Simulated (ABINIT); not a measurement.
**BiTeI (P3m1): a self-consistent loop beyond G0W0, cycle by cycle**

How far does self-consistency move the gap of BiTeI (P3m1)?

Main program and level: ABINIT 10.8.3; LDA and many-body steps on it, plane waves.

**The experiments to reproduce.**

- Gap 0.38 eV: experimental band gap quoted from earlier work; bulk crystal (quoted in “Infrared and Raman spectroscopy measurements of a transition in the crystal structure and a closing of the energy gap of BiTeI under pressure”, 2013, arxiv:1305.5485).

Most raw output is cut from this account.

## 1. The structure

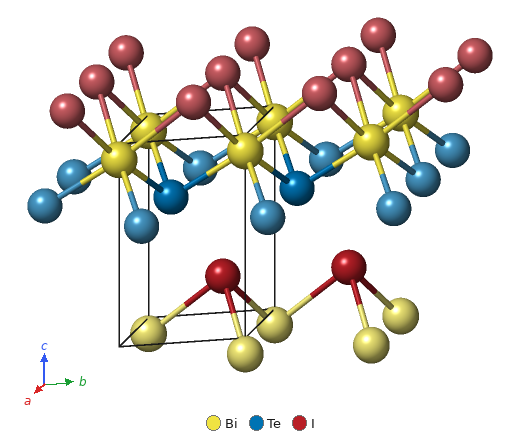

The starting structure, seen slightly off an axis (bismuth yellow, tellurium blue, iodine red). 1×2×1 cells are drawn. Some periodic images of atoms are drawn too.

 The runs that relaxed it are not among those shown. Spin-orbit coupling is left out unless a step names it.

## 2. Empty states on the mesh, 3×3×2 mesh, 250 bands

This step: ABINIT 10.8.3; DFT, LDA, plane waves, norm-conserving pseudopotentials.

The sums over transitions need many empty states on a uniform mesh; this step solves for them.

Contents of run.abi:

```
acell 3*1.0 Angstrom
rprim 
  4.339000001720 -0.000000000399 0.000000000000
  -2.169500000514 3.757684228710 0.000000000000
  0.000000000000 0.000000000000 6.854000000000
ntypat 3
znucl 83 52 53
natom 3
typat 1 2 3
xred 
  -0.000000000000 -0.000000000000 0.921045105949
  0.666666666667 0.333333333333 0.674954292903
  0.333333333333 0.666666666667 0.223300591148
pp_dirpath "pseudos"
pseudos "Bi.upf, Te.upf, I.upf"
ecut 34
ngkpt 3 3 2
nshiftk 1
shiftk 0 0 0
kptopt 1
chksymbreak 0
iscf -2
irdden 1
istwfk *1
nband 250
nbdbuf 22
tolwfr 1e-09
nstep 60
prtvol 0
indata_prefix "in"
outdata_prefix "out"
tmpdata_prefix "tmp"
```

Run with:

```
OMP_NUM_THREADS=1 mpirun -n 8 abinit run.abi > log
```

Elapsed: 92 s, on 8 MPI ranks of Arm Neoverse V1, shared host; peak memory 0.86 GiB.

Numbers from this step:

```yaml
gap: 1.118 eV
k_of_the_valence_top: 0, 0, 0.5
k_of_the_conduction_bottom: 0, 0, 0.5
least_direct_gap: 1.118 eV
k_points_computed: 6
lowest_point_of_the_top_converged_band_above_the_valence_top: 80.3049 eV
```

On this mesh the gap is 1.118 eV.

The density comes from a self-consistent run that is not shown.

## 3. Screening, 3×3×2 mesh, 228 bands, screening to 130.6 eV

The RPA dielectric matrix is built and inverted for each q.

This step: RPA screening on LDA, plane waves, norm-conserving pseudopotentials.

run.abi, as its differences from that of step 2:

```diff
@@ -21,10 +21,11 @@
 chksymbreak 0
-iscf -2
-irdden 1
 istwfk *1
-nband 250
-nbdbuf 22
-tolwfr 1e-09
-nstep 60
-prtvol 0
+occopt 1
+irdwfk 1
+optdriver 3
+nband 228
+ecuteps 4.8
+inclvkb 2
+awtr 1
+symchi 1
 indata_prefix "in"
```

Elapsed: 37 s, on 8 MPI ranks; peak memory 2 GiB.

Numbers from this step:

```
ε∞ with local fields, on this mesh, along the program's q direction : 15.63
the same without local fields                                       : 18.96
plasma frequency                                                    : 21.65 eV
plane waves in the screening matrix                                 : 379
```

Local fields lower ε∞ by 18 %. On a Γ-centred mesh this coarse the value itself is usually too large, while a short band sum pulls it down.

## 4. G0W0

The self-energy is evaluated for the states that the input lists, and the levels follow from it, in one-shot runs by the linearised quasiparticle equation.

This step: G0W0 on LDA, plane waves, norm-conserving pseudopotentials.

run.abi, as its differences from that of step 3:

```diff
@@ -24,8 +24,17 @@
 irdwfk 1
-optdriver 3
+optdriver 4
 nband 228
+gwcalctyp 0
+ecutsigx 34
+symsigma 1
+nkptgw 2
+kptgw 
+  0.0000000000 0.0000000000 0.5000000000
+  0.0000000000 0.0000000000 0.0000000000
+bdgw 
+  17 22
+  17 22
 ecuteps 4.8
-inclvkb 2
-awtr 1
-symchi 1
+irdscr 1
+ppmodel 1
 indata_prefix "in"
```

The job ended after 18 s (8 MPI ranks; peak memory 1.9 GiB; 2.4 min of CPU time).

This step gave:

```
G0W0 gap on the points computed              : 1.576 eV
starting gap on the mesh                     : 1.118 eV
k of the valence top                         : 0, 0, 0.5
k of the conduction bottom                   : 0, 0, 0.5
Z at the valence top                         : 0.784
Z at the conduction bottom                   : 0.794
least direct G0W0 gap on the computed points : 1.576 eV
```

The gap on the mesh goes from 1.12 eV to 1.58 eV, a correction of +0.46 eV.

## 5. evGW0, cycle 1

This step: evGW0 on LDA, plane waves, norm-conserving pseudopotentials.

run.abi, as its differences from that of step 4:

```diff
@@ -26,12 +26,20 @@
 nband 228
-gwcalctyp 0
+gwcalctyp 10
 ecutsigx 34
 symsigma 1
-nkptgw 2
+nkptgw 6
 kptgw 
+  0.0000000000 0.0000000000 0.0000000000
+  0.3333333333 0.0000000000 0.0000000000
+  0.3333333333 0.3333333333 0.0000000000
   0.0000000000 0.0000000000 0.5000000000
-  0.0000000000 0.0000000000 0.0000000000
+  0.3333333333 0.0000000000 0.5000000000
+  0.3333333333 0.3333333333 0.5000000000
 bdgw 
-  17 22
-  17 22
+  11 23
+  11 23
+  11 23
+  11 23
+  11 23
+  11 23
 ecuteps 4.8
```

Run time: 2.4 min. Hardware: 8 MPI ranks; peak memory 2.8 GiB.

Numbers from this step:

```yaml
quasiparticle_gap_on_the_mesh: 1.703 eV
gap_of_the_density_functional_on_the_mesh: 1.118 eV
k_of_the_valence_top: 0, 0, 0.5
k_of_the_conduction_bottom: 0, 0, 0.5
z_at_the_valence_top: 0.784
z_at_the_conduction_bottom: 0.794
least_direct_quasiparticle_gap_on_the_computed_points: 1.703 eV
```

Against G0W0 in ABINIT (3×3×2 mesh, 228 bands, screening to 130.6 eV, Godby-Needs plasmon pole), the gap moves by +0.127 eV. This first cycle still uses the starting levels; it takes the full correction, at all points of the mesh, and its linearised value is 1.576 eV.

## 6. evGW0, cycle 2

The corrected levels of the last cycle go back in.

run.abi, as its differences from that of step 5:

```diff
@@ -47,2 +47,3 @@
 ppmodel 1
+irdqps 1
 indata_prefix "in"
```

It took 2.4 min on 8 MPI ranks; peak memory 2.8 GiB.

This step gave:

```yaml
quasiparticle_gap_on_the_mesh: 1.625 eV
gap_of_the_density_functional_on_the_mesh: 1.118 eV
k_of_the_valence_top: 0, 0, 0.5
k_of_the_conduction_bottom: 0, 0, 0.5
least_direct_quasiparticle_gap_on_the_computed_points: 1.625 eV
```

Against the cycle before, the gap moves by −0.078 eV.

## 7. evGW0, cycle 3

run.abi is that of step 6.

The job ended after 2.4 min (8 MPI ranks; peak memory 2.8 GiB; 19 min of CPU time).

This step gave:

* quasiparticle gap on the mesh: 1.635 eV
* gap of the density functional on the mesh: 1.118 eV
* k of the valence top: 0, 0, 0.5
* k of the conduction bottom: 0, 0, 0.5
* least direct quasiparticle gap on the computed points: 1.635 eV

Against the cycle before, the gap moves by +0.010 eV.

## 8. Screening, 3×3×2 mesh, 228 bands, screening to 130.6 eV

This step: RPA screening on LDA, plane waves, norm-conserving pseudopotentials.

Contents of run.abi:

```
acell 3*1.0 Angstrom
rprim 
  4.339000001720 -0.000000000399 0.000000000000
  -2.169500000514 3.757684228710 0.000000000000
  0.000000000000 0.000000000000 6.854000000000
ntypat 3
znucl 83 52 53
natom 3
typat 1 2 3
xred 
  -0.000000000000 -0.000000000000 0.921045105949
  0.666666666667 0.333333333333 0.674954292903
  0.333333333333 0.666666666667 0.223300591148
pp_dirpath "pseudos"
pseudos "Bi.upf, Te.upf, I.upf"
ecut 34
ngkpt 3 3 2
nshiftk 1
shiftk 0 0 0
kptopt 1
chksymbreak 0
istwfk *1
occopt 1
irdwfk 1
optdriver 3
nband 228
ecuteps 4.8
inclvkb 2
awtr 1
symchi 1
gwcalctyp 10
mbpt_sciss 0.635 eV
nqptdm 1
qptdm 
  0 0 0
indata_prefix "in"
outdata_prefix "out"
tmpdata_prefix "tmp"
```

The job ended after 16 s (8 MPI ranks; peak memory 2 GiB; 2.2 min of CPU time).

This step gave:

| Property | Result |
| --- | --- |
| ε∞ with local fields, on this mesh, along the program's q direction | 12.92 |
| the same without local fields | 15.42 |
| plasma frequency | 21.65 eV |
| plane waves in the screening matrix | 379 |

This screening uses the functional's bands under a rigid shift, the mean opening of the cycle before.

## 9. Screening, 3×3×2 mesh, 228 bands, screening to 130.6 eV

This step: RPA screening on LDA from quasiparticle energies, plane waves, norm-conserving pseudopotentials.

run.abi, as its differences from that of step 8:

```diff
@@ -30,7 +30,11 @@
 symchi 1
+irdqps 1
 gwcalctyp 10
-mbpt_sciss 0.635 eV
-nqptdm 1
+nqptdm 5
 qptdm 
-  0 0 0
+  0.3333333333 0.0000000000 0.0000000000
+  0.3333333333 0.3333333333 0.0000000000
+  0.0000000000 0.0000000000 0.5000000000
+  0.3333333333 0.0000000000 0.5000000000
+  0.3333333333 0.3333333333 0.5000000000
 indata_prefix "in"
```

Contents of mrgscr.stdin:

```
2
merged
q0_SCR
out_SCR
1
```

Run with:

```
OMP_NUM_THREADS=1 mpirun -n 8 abinit run.abi > log; mrgscr < mrgscr.stdin
```

Wall time 26 s (8 MPI ranks); peak memory 1.8 GiB.

Numbers from this step:

| Item | Value |
| --- | --- |
| plasma frequency | 21.65 eV |
| plane waves in the screening matrix | 379 |

This screening reads the quasiparticle levels of the cycle before.

## 10. evGW, cycle 1

This step: evGW on LDA, plane waves, norm-conserving pseudopotentials.

run.abi, as its differences from that of step 9:

```diff
@@ -24,12 +24,10 @@
 irdwfk 1
-optdriver 3
+optdriver 4
 nband 228
-ecuteps 4.8
-inclvkb 2
-awtr 1
-symchi 1
-irdqps 1
 gwcalctyp 10
-nqptdm 5
-qptdm 
+ecutsigx 34
+symsigma 1
+nkptgw 6
+kptgw 
+  0.0000000000 0.0000000000 0.0000000000
   0.3333333333 0.0000000000 0.0000000000
@@ -39,2 +37,13 @@
   0.3333333333 0.3333333333 0.5000000000
+bdgw 
+  11 23
+  11 23
+  11 23
+  11 23
+  11 23
+  11 23
+ecuteps 4.8
+irdscr 1
+ppmodel 1
+irdqps 1
 indata_prefix "in"
```

Run with:

```
OMP_NUM_THREADS=1 mpirun -n 8 abinit run.abi > log
```

Run time: 2.4 min. Hardware: 8 MPI ranks; peak memory 2.8 GiB.

This step gave:

```
quasiparticle gap on the mesh                         : 1.717 eV
gap of the density functional on the mesh             : 1.118 eV
k of the valence top                                  : 0, 0, 0.5
k of the conduction bottom                            : 0, 0, 0.5
least direct quasiparticle gap on the computed points : 1.717 eV
```

Against G0W0 in ABINIT (3×3×2 mesh, 228 bands, screening to 130.6 eV, Godby-Needs plasmon pole), the gap moves by +0.141 eV.

## 11. Screening, 3×3×2 mesh, 228 bands, screening to 130.6 eV

This step: RPA screening on LDA, plane waves, norm-conserving pseudopotentials.

Contents of run.abi:

```
acell 3*1.0 Angstrom
rprim 
  4.339000001720 -0.000000000399 0.000000000000
  -2.169500000514 3.757684228710 0.000000000000
  0.000000000000 0.000000000000 6.854000000000
ntypat 3
znucl 83 52 53
natom 3
typat 1 2 3
xred 
  -0.000000000000 -0.000000000000 0.921045105949
  0.666666666667 0.333333333333 0.674954292903
  0.333333333333 0.666666666667 0.223300591148
pp_dirpath "pseudos"
pseudos "Bi.upf, Te.upf, I.upf"
ecut 34
ngkpt 3 3 2
nshiftk 1
shiftk 0 0 0
kptopt 1
chksymbreak 0
istwfk *1
occopt 1
irdwfk 1
optdriver 3
nband 228
ecuteps 4.8
inclvkb 2
awtr 1
symchi 1
gwcalctyp 10
mbpt_sciss 0.733 eV
nqptdm 1
qptdm 
  0 0 0
indata_prefix "in"
outdata_prefix "out"
tmpdata_prefix "tmp"
```

Run time: 16 s. Hardware: 8 MPI ranks; peak memory 2 GiB.

This step gave:

- ε∞ with local fields, on this mesh, along the program's q direction: 12.60
- the same without local fields: 15.01
- plasma frequency: 21.65 eV
- plane waves in the screening matrix: 379

This screening uses the functional's bands under a rigid shift, the mean opening of the cycle before.

## 12. Screening, 3×3×2 mesh, 228 bands, screening to 130.6 eV

This step: RPA screening on LDA from quasiparticle energies, plane waves, norm-conserving pseudopotentials.

run.abi, as its differences from that of step 11:

```diff
@@ -30,7 +30,11 @@
 symchi 1
+irdqps 1
 gwcalctyp 10
-mbpt_sciss 0.733 eV
-nqptdm 1
+nqptdm 5
 qptdm 
-  0 0 0
+  0.3333333333 0.0000000000 0.0000000000
+  0.3333333333 0.3333333333 0.0000000000
+  0.0000000000 0.0000000000 0.5000000000
+  0.3333333333 0.0000000000 0.5000000000
+  0.3333333333 0.3333333333 0.5000000000
 indata_prefix "in"
```

mrgscr.stdin is that of step 9.

Run with:

```
OMP_NUM_THREADS=1 mpirun -n 8 abinit run.abi > log; mrgscr < mrgscr.stdin
```

Elapsed: 26 s, on 8 MPI ranks; peak memory 1.8 GiB.

This step gave:

```yaml
plasma_frequency: 21.65 eV
plane_waves_in_the_screening_matrix: 379
```

This screening reads the quasiparticle levels of the cycle before.

## 13. evGW, cycle 2

This step: evGW on LDA, plane waves, norm-conserving pseudopotentials.

run.abi, as its differences from that of step 12:

```diff
@@ -24,12 +24,10 @@
 irdwfk 1
-optdriver 3
+optdriver 4
 nband 228
-ecuteps 4.8
-inclvkb 2
-awtr 1
-symchi 1
-irdqps 1
 gwcalctyp 10
-nqptdm 5
-qptdm 
+ecutsigx 34
+symsigma 1
+nkptgw 6
+kptgw 
+  0.0000000000 0.0000000000 0.0000000000
   0.3333333333 0.0000000000 0.0000000000
@@ -39,2 +37,13 @@
   0.3333333333 0.3333333333 0.5000000000
+bdgw 
+  11 23
+  11 23
+  11 23
+  11 23
+  11 23
+  11 23
+ecuteps 4.8
+irdscr 1
+ppmodel 1
+irdqps 1
 indata_prefix "in"
```

Run with:

```
OMP_NUM_THREADS=1 mpirun -n 8 abinit run.abi > log
```

It took 2.4 min on 8 MPI ranks; peak memory 2.8 GiB.

Numbers from this step:

* quasiparticle gap on the mesh: 1.721 eV
* gap of the density functional on the mesh: 1.118 eV
* k of the valence top: 0, 0, 0.5
* k of the conduction bottom: 0, 0, 0.5
* least direct quasiparticle gap on the computed points: 1.721 eV

Against the cycle before, the gap moves by +0.004 eV.

## 14. The runs together

Times are wall times on 8 MPI ranks of Arm Neoverse V1, shared host, good to a factor of about two. A run's time includes the screening step that it read.

```
           run   mesh  bands  screening cutoff (eV)  DFT gap (eV)  gap on the mesh (eV)  direct (eV)  ε∞ used     time
          G0W0  3×3×2    228                  130.6         1.118                 1.576        1.576    15.63     55 s
evGW0, cycle 1  3×3×2    228                  130.6         1.118                 1.703        1.703    15.63    3 min
evGW0, cycle 2  3×3×2    228                  130.6         1.118                 1.625        1.625    15.63    3 min
evGW0, cycle 3  3×3×2    228                  130.6         1.118                 1.635        1.635    15.63    3 min
 evGW, cycle 1  3×3×2    228                  130.6         1.118                 1.717        1.717    12.92  3.1 min
 evGW, cycle 2  3×3×2    228                  130.6         1.118                 1.721        1.721    12.60  3.1 min
```

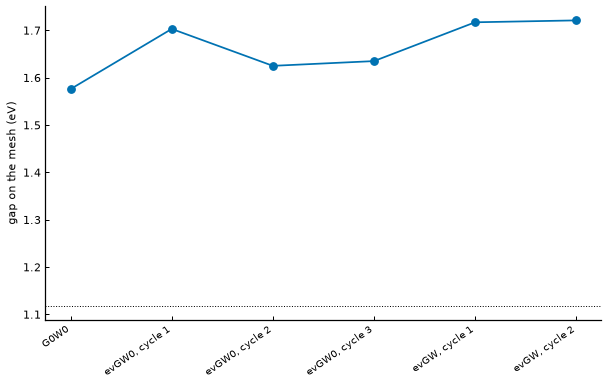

The gap through the cycles; the dotted line is the starting gap.

## 15. Results

* G0W0: 1.576 eV
* evGW0, cycle 1: 1.703 eV
* evGW0, cycle 2: 1.625 eV
* evGW0, cycle 3: 1.635 eV
* evGW, cycle 1: 1.717 eV
* evGW, cycle 2: 1.721 eV
* known limits: not at the basis limit; exchange with frozen shells missing; no spin-orbit coupling; coarse k mesh

What this shows: Only the bands that the input lists are updated; the others, empty or deep, keep the functional's energies or take a rigid shift. The evGW loop starts from the last levels of evGW0, so its cycles and time come on top of those. evGW0 ends at 1.63 eV, +0.06 eV from G0W0, after 3 cycles that took 7.2 min beside the first screening; the last moved the gap by 0.010 eV. evGW ends at 1.72 eV, +0.15 eV from G0W0, after 2 cycles that took 6.2 min beside the first screening; the last moved the gap by 0.004 eV. The first cycle of evGW0 takes the full correction, without the factor Z, so it overshoots the one-shot value. Against experiment, by evGW, cycle 2: the gap of 1.72 eV lies +1.34 eV from the measured 0.38 eV (kind not stated, quoted 2013). These are gaps on the mesh, at modest bands and cutoff. The calculation has static nuclei and no excitons; a measured gap holds zero-point and thermal motion, which mostly lowers it. Bands and cutoff are finite, so the gap is not at the basis limit. The miss can reach some tenths of an eV and take either sign; the mesh is an error of its own. The 3×3×2 mesh is coarse for this cell, which bears on the long-range parts of exchange and screening. Where an edge is built on 6p states of lead, bismuth or thallium, scalar-relativistic gaps usually stand too wide, by a few tenths to over one eV. The norm-conserving file of at least one element keeps a d shell over frozen s and p shells of the same row. Exchange with those shells is missing from the self-energy, an error of 0.3 to 0.9 eV in cases checked, whose sign depends on which edge lies on those atoms. In the updated screening the q = 0 part is built from Kohn-Sham bands under a rigid shift, the other q from the quasiparticle levels. The many-body steps are scalar-relativistic: spin-orbit coupling is not in them.

[Paths, hosts, dates, memory and timing lines, banners, echoed tables and standing remarks are left out of the program output.]

[Logs are printed without paths, hosts, clocks, repeated set-up lines and the standing remarks that a program may print on its own settings, such as how far it seeks lower states.]

[Runs of the session that timed out or met a known fault of the program may be left out.]

[Hosts, paths, dates, database ids (printed as entryN), source tags and the programs' standing remarks are cut or masked in the printed files.]

[G0W0 gaps are taken among the corrected bands and points alone; a level outside them can change the order at an edge.]

[Where the unnamed code stands beside ABINIT at settings called matched, ABINIT's density can come from a denser mesh and the files from another edition; pairs whose starting gaps differed by over 0.03 eV were left out, so agreement reads better than it is.]
